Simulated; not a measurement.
# CO on Rh (Rhodium) (111), part 3 of 4

This session takes Rh (Rhodium) and sets out to prepare the clean (111) slab, then compare the adsorption sites of CO.

DFT PBE+D3(BJ), scalar-relativistic, plane waves, PAW. The steps go on from the part before.

## (5) Start: CO, hollow (nearest Rh)

The COD entry's cell or inner coordinates are ideal or old and differ from later refinements, so a difference from it is no clean test against experiment.

File input.yaml:

```yaml
crystal:
  lattice:
    - [5.3646373903, 0.0, 0.0]
    - [-1.3411593476, 2.3229561311, 0.0]
    - [0.0, 0.0, 26.7203121307]
  atoms:
    - { symbol: Rh, position: [0.3333333333, 0.3333333333, 0.3181100564] }
    - { symbol: Rh, position: [0.8333333333, 0.3333333333, 0.3181100564] }
    - { symbol: Rh, position: [0.6666666667, 0.6666666667, 0.4000740707] }
    - { symbol: Rh, position: [0.1666666667, 0.6666666667, 0.4000740707] }
    - { symbol: Rh, position: [-1.07e-08, -1.07e-08, 0.48062371] }
    - { symbol: Rh, position: [0.4999999893, -1.07e-08, 0.48062371] }
    - { symbol: Rh, position: [0.3333333109, 0.3333333109, 0.561968997] }
    - { symbol: Rh, position: [0.8333333109, 0.3333333109, 0.561968997] }
    - { symbol: C, position: [0.1666666442, 0.6666666442, 0.6225970313] }
    - { symbol: O, position: [0.1666666442, 0.6666666442, 0.6656354507] }
basis:
  ecutwfc: 420
kpoints:
  mp_grid: { grid: [6, 12, 1] }
hamiltonian:
  xc: pbe
  dispersion: d3bj
scf:
  occupations: { method: gaussian, width: 0.1 }
output:
  forces: true
  eigenvalues: true
  write_density: true
  write_potential: true
  elf: true
  volumetric_format: npy
relax:
  adjacent_minimum: "off"
  f_tol: 0.03
  max_steps: 70
  constraints: [{ sites: [0, 1, 2, 3] }]
efield:
  axis: 3
  dipole_correction: true
```

The run is started by

```
$ dft run input.yaml --threads 2 --pin off --max-ram 5120MiB --backend cpu --events-out ev --progress --plain --runs-dir out
```

What it wrote:

```text
Warning: RAYON_NUM_THREADS=2 ignored (pool sized by the plan → 2); use --threads N
Engine: dft, x86_64-unknown-linux-gnu
Pseudopotentials: kind: paw
Pseudopotential: Rh, paw, valence charge 17, recommended cutoff 420 eV (normal), Rh.paw
Pseudopotential: C, paw, valence charge 4, recommended cutoff 420 eV (normal), C.paw
Pseudopotential: O, paw, valence charge 6, recommended cutoff 420 eV (normal), O.paw
Functional definition: PBE
  parameter kappa = 0.804
  parameter beta = 0.06672455060314922
  exchange = pbe_x(kappa = kappa, mu = beta*pi^2/3)
  correlation = pbe_c(beta = beta)
Crystal: 10 atoms, lattice volume = 332.984 Å³
Basis set: ecut = 420 eV, 6523 PW (Γ), exchange–correlation on 72×36×360 points (8 copies of the dense FFT grid, shifted against one another)
Bands: 88, of which v1, the nominal top of the filled ones, is band 73 counted from 1 (72 counted from 0)
Symmetry: 2 space group operations
Space group: Pm (ITA 6), of the structure as read, at distance tolerance 6.9e-5 Å
k-points: 25 of 72 (time reversal used)
Non-local potential: Rh, projectors of the file, l = 0: 3, l = 1: 2, l = 2: 2, l = 3: 1
Non-local potential: C, projectors of the file, l = 0: 2, l = 1: 2, l = 2: 1
Non-local potential: O, projectors of the file, l = 0: 2, l = 1: 2, l = 2: 1
PAW form: soft (Blöchl's): semilocal exchange-correlation on the pseudo side does not see the compensation charge
PAW one-centre angular grid: Rh, 590 points (default); XC on 64 Gauss nodes
PAW one-centre angular grid: C, 110 points (default); XC on 64 Gauss nodes
PAW one-centre angular grid: O, 110 points (default); XC on 64 Gauss nodes
Initial density: superposition of atomic densities (neutral atoms: chi_scale 0, normalization atom), corrected by the library's trained network
Initial wavefunctions: pseudopotential atomic-orbital guess
Functional: x = pbe(κ = 0.804, μ = 0.2195149727645171), c = pbe(β = 0.06672455060314922)
SCF iter   1: F=—  HF=-52042.215727 eV  |F-HF|=—  |Δ(HF+E_count)|=         —  Δρ=1.98e-2  dr2=1.72e1  ethr=1.77e-3  p=-0.067 e·Å  D=-3.63e-2 V/Å  ΔV_dip=0.97 eV  dr2_dipole=5.79e0  V_vac-E_F(+/−)=6.09/5.12 eV  ⟨swp⟩=7.8  Hψ=9650  notcnv=0  defer=21
efield: sawtooth ramp at fractional position 0.9419 (placed from the atoms, in the widest stretch of the axis that holds none; the zero of the levels goes with the place), width 0.1000; the density the first Hamiltonian is built on has a dipole p = -0.067 e·Å; the dipole correction subtracts the counter field D = -3.63e-2 V/Å, which shifts the + side's vacuum level by +0.97 eV against the − side's; the planar-averaged density in the ramp window peaks in size at 3.0e-5 e/Å³
preconditioner: auto → LDOS  [metal: Δε(μ)=0.025 eV  Ē_g=6.605 eV  σ=0.100 eV  W_gap=0.14  n_scr=60 (ndim 8)  ℏωp=18.4 eV  f_vac=0.579  D(μ)=11.91/eV (n_scr^D=76)  β→1.0]
SCF iter   2: F=—  HF=-52042.042655 eV  |F-HF|=—  |Δ(HF+E_count)|=   1.73e-1  Δρ=7.65e-3  dr2=4.52e-1  ethr=1.77e-3  p=-0.076 e·Å  D=-4.11e-2 V/Å  ΔV_dip=1.10 eV  dr2_dipole=5.98e-2  V_vac-E_F(+/−)=6.22/5.12 eV  ⟨swp⟩=2.0  Hψ=2673  notcnv=0  defer=110
SCF iter   3: F=—  HF=-52042.046008 eV  |F-HF|=—  |Δ(HF+E_count)|=   3.35e-3  Δρ=3.23e-3  dr2=1.14e-1  ethr=3.10e-4  p=-0.077 e·Å  D=-4.17e-2 V/Å  ΔV_dip=1.11 eV  dr2_dipole=2.94e-2  V_vac-E_F(+/−)=6.26/5.14 eV  ⟨swp⟩=2.1  Hψ=2610  notcnv=0  defer=143
SCF iter   4: F=—  HF=-52042.041985 eV  |F-HF|=—  |Δ(HF+E_count)|=   4.02e-3  Δρ=8.68e-4  dr2=1.65e-2  ethr=7.80e-5  p=-0.079 e·Å  D=-4.28e-2 V/Å  ΔV_dip=1.14 eV  dr2_dipole=4.66e-3  V_vac-E_F(+/−)=6.28/5.14 eV  ⟨swp⟩=1.9  Hψ=2638  notcnv=0  defer=143
SCF iter   5: F=—  HF=-52042.042524 eV  |F-HF|=—  |Δ(HF+E_count)|=   5.39e-4  Δρ=2.97e-4  dr2=1.28e-3  ethr=1.13e-5  p=-0.079 e·Å  D=-4.29e-2 V/Å  ΔV_dip=1.15 eV  dr2_dipole=8.46e-5  V_vac-E_F(+/−)=6.28/5.14 eV  ⟨swp⟩=1.9  Hψ=2329  notcnv=0  defer=136
SCF iter   6: F=—  HF=-52042.042521 eV  |F-HF|=—  |Δ(HF+E_count)|=   3.54e-6  Δρ=1.10e-4  dr2=9.56e-5  ethr=8.79e-7  p=-0.079 e·Å  D=-4.31e-2 V/Å  ΔV_dip=1.15 eV  dr2_dipole=2.34e-6  V_vac-E_F(+/−)=6.29/5.14 eV  ⟨swp⟩=1.9  Hψ=2926  notcnv=0  defer=109
SCF iter   7: F=-52042.042543 eV  HF=-52042.042543 eV  |F-HF|=2.48e-7  |Δ(HF+E_count)|=   2.24e-5  Δρ=3.80e-5  dr2=6.29e-6  ethr=1.54e-8  p=-0.079 e·Å  D=-4.32e-2 V/Å  ΔV_dip=1.15 eV  dr2_dipole=2.68e-7  V_vac-E_F(+/−)=6.29/5.14 eV  ⟨swp⟩=25.4  Hψ=25139  notcnv=0
SCF 1 converged in 7 iterations: F = -52042.042543 eV  dr2 = 6.29e-6
  Residual-converged pass: ⟨swp⟩=1.1  Hψ=2324  notcnv=0  max |occ|·‖R‖ = 7.0e-9 eV (tolerance 1.0e-8 eV)  dr2=6.29e-6  dr2_onsite=4.07e-7  max |Δocc| = 8.0e-11
relax step   1: F+E_penalty+E_count = -52042.04254338 eV  Δ(F+E_penalty+E_count) = +0.000e0 eV  max|allowed force component| = 2.965e0 eV/Å  Δτ_max = 0.0000 Å  (7 SCF iters, dr2 threshold 2.25e-5 eV, accepted)
[... from here on, the SCF cycles and remarks between the steps are left out ...]
relax step   2: F+E_penalty+E_count = -52042.22221205 eV  Δ(F+E_penalty+E_count) = -1.797e-1 eV  max|allowed force component| = 1.460e0 eV/Å  Δτ_max = 0.1195 Å  (7 SCF iters, dr2 threshold 1.00e-4 eV, accepted)
relax step   3: F+E_penalty+E_count = -52042.25938591 eV  Δ(F+E_penalty+E_count) = -3.717e-2 eV  max|allowed force component| = 5.322e-1 eV/Å  Δτ_max = 0.1409 Å  (7 SCF iters, dr2 threshold 1.00e-4 eV, accepted)
relax step   4: F+E_penalty+E_count = -52042.24633513 eV  Δ(F+E_penalty+E_count) = +1.305e-2 eV  max|allowed force component| = 1.416e0 eV/Å  Δτ_max = 0.1874 Å  (6 SCF iters, dr2 threshold 3.76e-5 eV, rejected (line search))
relax step   5: F+E_penalty+E_count = -52042.28009908 eV  Δ(F+E_penalty+E_count) = -2.071e-2 eV  max|allowed force component| = 1.424e-1 eV/Å  Δτ_max = 0.0527 Å  (9 SCF iters, accepted)
relax step   6: F+E_penalty+E_count = -52042.29367945 eV  Δ(F+E_penalty+E_count) = -1.358e-2 eV  max|allowed force component| = 1.304e-1 eV/Å  Δτ_max = 0.0642 Å  (7 SCF iters, dr2 threshold 1.45e-6 eV, accepted)
relax step   7: F+E_penalty+E_count = -52042.29989404 eV  Δ(F+E_penalty+E_count) = -6.215e-3 eV  max|allowed force component| = 4.950e-1 eV/Å  Δτ_max = 0.0502 Å  (7 SCF iters, dr2 threshold 1.22e-6 eV, accepted)
relax step   8: F+E_penalty+E_count = -52042.33667942 eV  Δ(F+E_penalty+E_count) = -3.679e-2 eV  max|allowed force component| = 6.251e-1 eV/Å  Δτ_max = 0.1607 Å  (6 SCF iters, dr2 threshold 1.00e-4 eV, accepted)
relax step   9: F+E_penalty+E_count = -52042.34187764 eV  Δ(F+E_penalty+E_count) = -5.198e-3 eV  max|allowed force component| = 1.387e0 eV/Å  Δτ_max = 0.1537 Å  (6 SCF iters, dr2 threshold 1.00e-4 eV, accepted)
relax step  10: F+E_penalty+E_count = -52042.37849904 eV  Δ(F+E_penalty+E_count) = -3.662e-2 eV  max|allowed force component| = 6.168e-1 eV/Å  Δτ_max = 0.2000 Å  (6 SCF iters, dr2 threshold 1.00e-4 eV, accepted)
relax step  11: F+E_penalty+E_count = -52042.39316339 eV  Δ(F+E_penalty+E_count) = -1.466e-2 eV  max|allowed force component| = 1.601e-1 eV/Å  Δτ_max = 0.2000 Å  (6 SCF iters, dr2 threshold 7.53e-5 eV, accepted)
relax step  12: F+E_penalty+E_count = -52042.39664317 eV  Δ(F+E_penalty+E_count) = -3.480e-3 eV  max|allowed force component| = 4.725e-2 eV/Å  Δτ_max = 0.1283 Å  (7 SCF iters, dr2 threshold 1.73e-6 eV, accepted)
relax step  13: F+E_penalty+E_count = -52042.39796791 eV  Δ(F+E_penalty+E_count) = -1.325e-3 eV  max|allowed force component| = 6.216e-3 eV/Å  Δτ_max = 0.0743 Å  (8 SCF iters, accepted)
relax step  14: F+E_penalty+E_count = -52042.39844993 eV  Δ(F+E_penalty+E_count) = -4.820e-4 eV  max|allowed force component| = 9.398e-2 eV/Å  Δτ_max = 0.1070 Å  (8 SCF iters, accepted)
relax step  15: F+E_penalty+E_count = -52042.39832161 eV  Δ(F+E_penalty+E_count) = +1.283e-4 eV  max|allowed force component| = 4.883e-2 eV/Å  Δτ_max = 0.0087 Å  (5 SCF iters, rejected (line search))
relax step  16: F+E_penalty+E_count = -52042.39853149 eV  Δ(F+E_penalty+E_count) = -8.156e-5 eV  max|allowed force component| = 3.035e-3 eV/Å  Δτ_max = 0.0037 Å  (5 SCF iters, accepted)
WARN: The output density's exchange-correlation potential varies sharply where the density is thin. Do not read a vacuum level from v_tot or v_xc, or from such a field of the output density. On a cell that repeats whose density bears no net charge and no dipole along the vacuum's axis use v_es (v_loc + v_h of the components); under efield.dipole_correction with no amplitude use v_es + v_field, which holds any external_charges[].barrier, or the levels of the report's work_function block, which leave it out; under a non-zero efield.amplitude the vacuum is tilted and has no level; on a cell that repeats and bears such a dipole with no correction it is tilted too, and efield.dipole_correction with no amplitude gives each side of its ramp a level where efield: is served; in a cell that repeats whose density bears a net charge (total_charge, or a fill off its count) it is curved and has none; of a slab under crystal.periodic whose density bears no net charge use v_es, which has a level on each side, short of where the two are joined; of another it falls or rises all the way out and has none; of a slab beside external_charges read slab_vacuum_level instead, which it has where they leave it neutral. The grid or the basis barely resolves most such structure, and the values can differ between equally converged runs; as a rule a tighter scf.convergence.dr2_threshold does not remove it. Where the density itself ripples (under the LDA too) a higher basis.ecutwfc lessens it. The files hold the spikes' plane waves up to the density's cutoff. Files: v_tot_of_output_density and the like, and their columns of v_z.tsv (output.write_potential); v_xc_of_output_density and the like, and their columns of v_comp_z.tsv (output.write_potential_components). Measured: with its Gaussian average of σ = 0.25 Å subtracted twice, the exchange-correlation potential is over 0.1 eV at 337 of the grid points where the equally averaged density (valence and model cores) is under 1e-3 e/Å³, and 0.624 eV at the most among them, at an averaged density of 8.2e-4 e/Å³. The input density's (outcome.potential() and, of a run that writes arrays, v_tot and v_xc) is over 0.1 eV, so measured, at 856 points of its own thin density, 0.626 eV at the most. See output.write_potential in the manual, Limitations
SCF converged after 5 iterations
Free energy (F): -52042.398531 eV
Harris-Foulkes:  -52042.398531 eV  (|F-HF|=1.03e-7)
Internal energy: -52042.339617 eV  (E = F + TS)
E sigma→0 (E₀):  -52042.369074 eV
Entropy (-TS):   -0.058915 eV (-5.891 meV/atom)
Fermi energy:    4.061280 eV
Dipole field:    D = -0.059692 V/Å  (p = -0.109844 e·Å, saw-weighted, corrected)
Work function:   Φ+ = 6.7172 eV   Φ− = 5.1222 eV
Levels:          The Fermi level and band energies are counted from a zero that moves with the ramp; work functions are not
--- Per-component energies (eV) ---
  E_band       = -3208.079882
  E_kinetic    = 4845.451220
  E_local      = -295649.027654  (includes V_loc(G=0)·N_el)
  E_nonlocal   = 2917.213348
  E_hartree    = 144637.668236
  E_xc         = -1891.845811
  E_vxc        = -2375.001311  (∫ρ·V_xc dr)
  E_paw        = -28954.108741  (= ΣΔE_a)
  E_vpaw       = -2213.603846  (= ΣTr[D̂ρ^β])
  E_aug_tail   = 0.009205  (compensation charges beyond the density's cutoff)
  E_efield     = 0.003278  (sawtooth field / dipole correction)
  E_vefield    = -8.423656  (∫n·V_field dr)
  E_ewald      = 122056.513119
  E_disp       = -4.215817  (pairwise vdW)
  E_smearing   = -0.058915  (= −TS)
  E_closure    = 0.000000  (closes the sum)
  Σ components = -52042.398531   (vs F -52042.398531, Δ=0.00e0)
--- Forces (eV/Å), atoms counted from 1 ---
  atom   1  Rh     0.05320922     0.03072036     0.20188456
  atom   2  Rh    -0.05255973    -0.03034537     0.21291740
  atom   3  Rh    -0.08172543    -0.04718420    -0.44664964
  atom   4  Rh     0.08200551     0.04734590     0.03265468
  atom   5  Rh    -0.00063794    -0.00036831     0.00037137
  atom   6  Rh    -0.00083049    -0.00047948    -0.00039449
  atom   7  Rh     0.00227121     0.00131128    -0.00097574
  atom   8  Rh    -0.00138874    -0.00080179    -0.00181552
  atom   9  C     -0.00014370    -0.00008297     0.00303542
  atom  10  O     -0.00016711    -0.00009648    -0.00111453
  max |Σ_I F_I| component: 8.65e-5 eV/Å
--- Band table (eV; the first three rows and the last of 25) ---
  k-point 0: bands = ["-74.8910", "-74.8003", "-74.7785", "-74.7621", "-74.6579", "-74.3472", "-74.2638", "-74.2463", "-43.0619", "-42.9875", "-42.9523", "-42.7694", "-42.7044", "-42.6746", "-42.6198", "-42.5942", "-42.5761", "-42.4978", "-42.4802", "-42.4612", "-42.4457", "-42.4334", "-42.3117", "-42.2931", "-42.1151", "-42.0718", "-42.0650", "-42.0100", "-41.9949", "-41.9785", "-41.9743", "-41.9728", "-18.6686", "-5.9712", "-3.3977", "-2.8569", "-2.2733", "-2.1809", "-1.9669", "-1.7352", "-1.6960", "-1.5983", "-1.4141", "-1.0325", "-0.5236", "-0.3776", "-0.2123", "0.5012", "0.6777", "0.8814", "0.9828", "0.9834", "1.0606", "1.1063", "1.1370", "1.2719", "1.4402", "1.4530", "1.6183", "1.6203", "2.0057", "2.2198", "2.4932", "2.5992", "2.8371", "3.0178", "3.0630", "3.2260", "3.4537", "3.5784", "3.8673", "3.8756", "4.1535", "4.3341", "4.4612", "4.5025", "4.6545", "4.6984", "4.8030", "4.9464", "5.1469", "5.3533", "6.6135", "7.7195", "8.1161", "8.6843", "9.1043", "10.0539"]
[... 3 lines left out ...]
--- Relaxed structure (16 steps of the walk, 14 accepted, 0 SCFs on fresh bases) ---
  F+E_penalty+E_count = -52042.39853149 eV   max|allowed force component| = 3.035e-3 eV/Å
  atoms:
    - { symbol: Rh, position: [0.3333333333, 0.3333333333, 0.31811005639999995] }
    - { symbol: Rh, position: [0.8333333333, 0.3333333333, 0.31811005639999995] }
    - { symbol: Rh, position: [0.6666666667, 0.6666666666999999, 0.40007407069999995] }
    - { symbol: Rh, position: [0.1666666667, 0.6666666666999999, 0.40007407069999995] }
    - { symbol: Rh, position: [-0.0008500513099312028, -0.0008500513099312021, 0.48070686202209684] }
    - { symbol: Rh, position: [0.5009047413938716, 0.0009047413938717011, 0.48146030800437883] }
    - { symbol: Rh, position: [0.32922270140995075, 0.3292227014099506, 0.5696596477387039] }
    - { symbol: Rh, position: [0.8315995164830943, 0.33159951648309427, 0.561610947216736] }
    - { symbol: C, position: [0.3380856200742746, 0.8380856200742747, 0.625911841505396] }
    - { symbol: O, position: [0.34660826817035195, 0.8466082681703518, 0.6696020747512055] }
```

It took 6.4 min on 2 threads of Intel Xeon 6975P-C (Granite Rapids), shared host; peak memory 1.1 GiB.

The steps of the relaxation:

| step | E - E(step 1) (eV/cell) | largest force component (eV/Å) |
| --- | --- | --- |
| 1 | 0.0000 | 2.9647 |
| 2 | -0.1797 | 1.4604 |
| 3 | -0.2168 | 0.5322 |
| 4 | -0.2038 | 1.4157 |
| 5 | -0.2376 | 0.1424 |
| 6 | -0.2511 | 0.1304 |
| 7 | -0.2574 | 0.4950 |
| 8 | -0.2941 | 0.6251 |
| 9 | -0.2993 | 1.3867 |
| 10 | -0.3360 | 0.6168 |
| 11 | -0.3506 | 0.1601 |
| 12 | -0.3541 | 0.0472 |
| 13 | -0.3554 | 0.0062 |
| 14 | -0.3559 | 0.0940 |
| 15 | -0.3558 | 0.0488 |
| 16 | -0.3560 | 0.0030 |

Step 1 is the start. Steps 4, 15 were tried and not accepted.

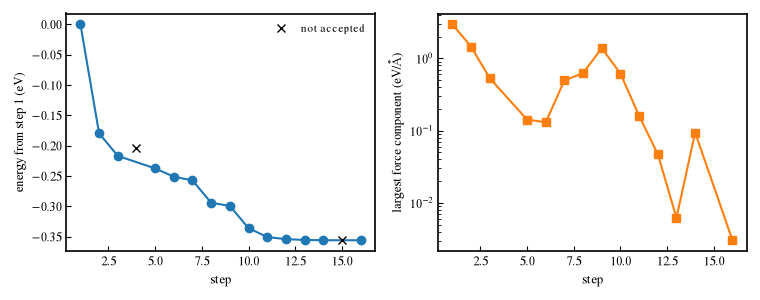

Energy and largest force along the relaxation.

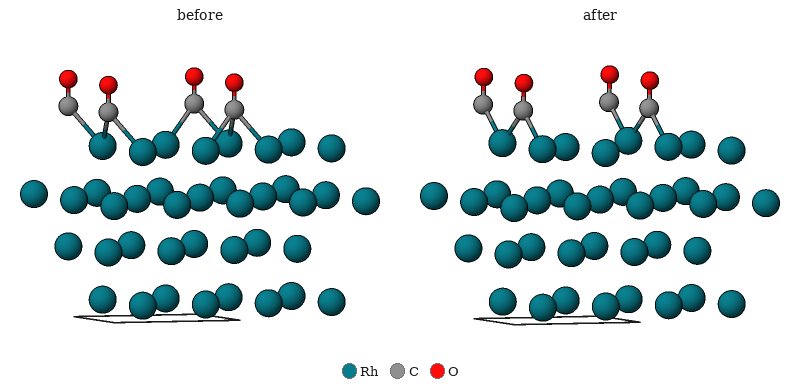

The structure before (left) and after (right) the relaxation, drawn at the same scale.

This gives work function 6.72 eV (top face), 5.12 eV (bottom face); dipole along +c -0.110 e·Å per cell.

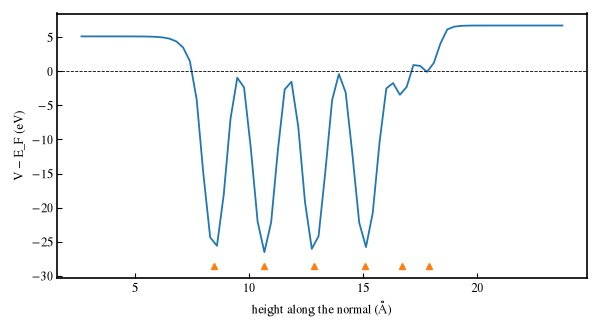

Plane-averaged electrostatic potential energy of an electron across the slab, counted from the Fermi level; triangles mark the atomic planes. The flat parts are the vacuum levels.

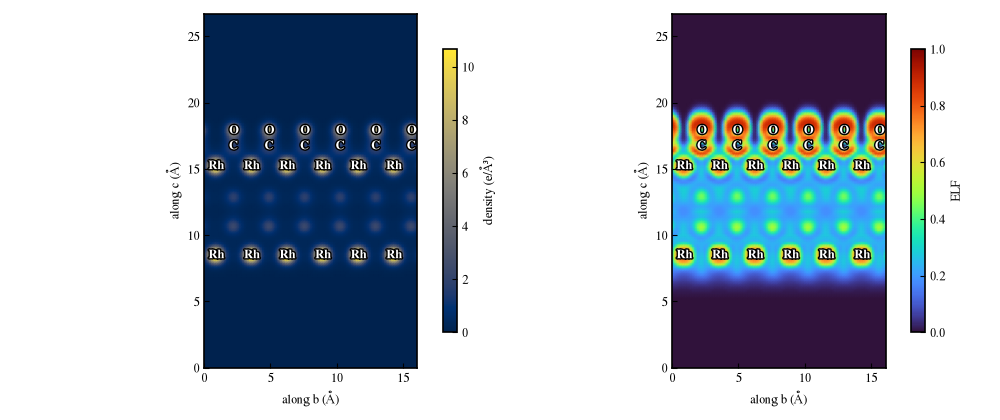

Density (left) and ELF (right) in a lattice plane of the grid's cell (edges 2.68 and 26.72 Å, at 0.329 of the third edge), which holds Rh and C and O. Only atoms in the plane are labelled; the density scale stops at 10.67 e/Å³. Both are smooth fields of the valence electrons: close to the nuclei they are not physical.

The highest ELF values outside the cores: 0.89 beside O, off the lines to its neighbours, 0.6 Å from O; 0.84 in the shell around C, 0.6 Å from C; 0.84 beside C, off the lines to its neighbours, 0.6 Å from C.

[end of part 3 of 4]
